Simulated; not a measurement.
# InAgTe₂: density of states, PBEsol and r²SCAN

InAgTe₂ (space group I4̄2d, No. 122), a = 6.467 Å and c = 12.633 Å. The same cell was run with PBEsol and r²SCAN. Each set counts from its own valence-band top. Curves are smoothed (Gaussian, σ = 0.1 eV).

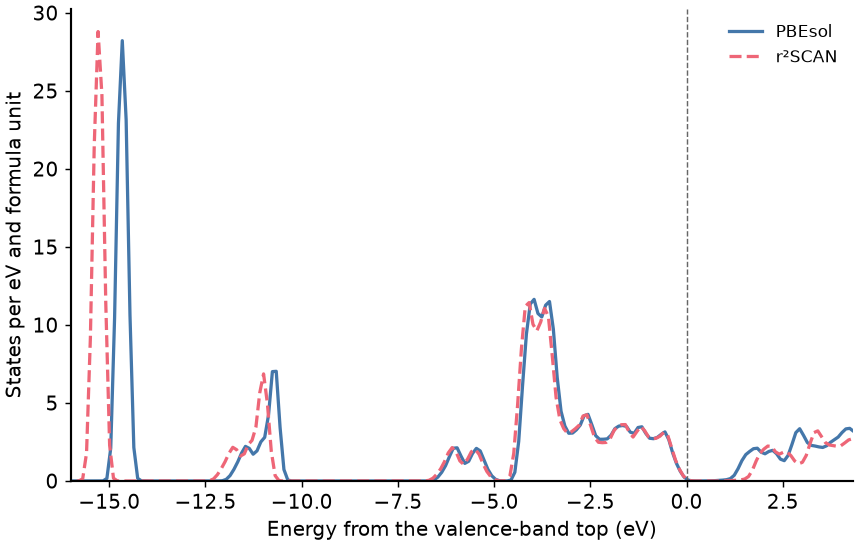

Means are taken over the group of filled bands that holds most of a shell.

```
 level  gap (eV)  mean energy of filled In 4d (eV)  mean energy of filled Te 5s (eV)  mean energy of filled Ag 4d (eV)
PBEsol      0.32                            −14.66                            −10.96                             −3.40
r²SCAN      0.86                            −15.28                            −11.26                             −3.46
```

The gap is 0.54 eV wider with r²SCAN. Counted from the valence-band top, the filled In 4d states lie at −14.66 eV on average with PBEsol and at −15.28 eV with r²SCAN.

The run has no spin–orbit coupling, which matters for Te and In.

Unless a measurement is named, the values are calculated.

Run times and hardware (SCF, bands and DOS, InAgTe2, 8 atoms, k-mesh 6×6×6, dense mesh 10×10×10), all on 4 threads of Arm Neoverse V2, shared host:

| level | cutoff | wall time |
| --- | --- | --- |
| PBEsol | 420 eV | 2.3 min |
| r2SCAN | 500 eV | 3.4 min |
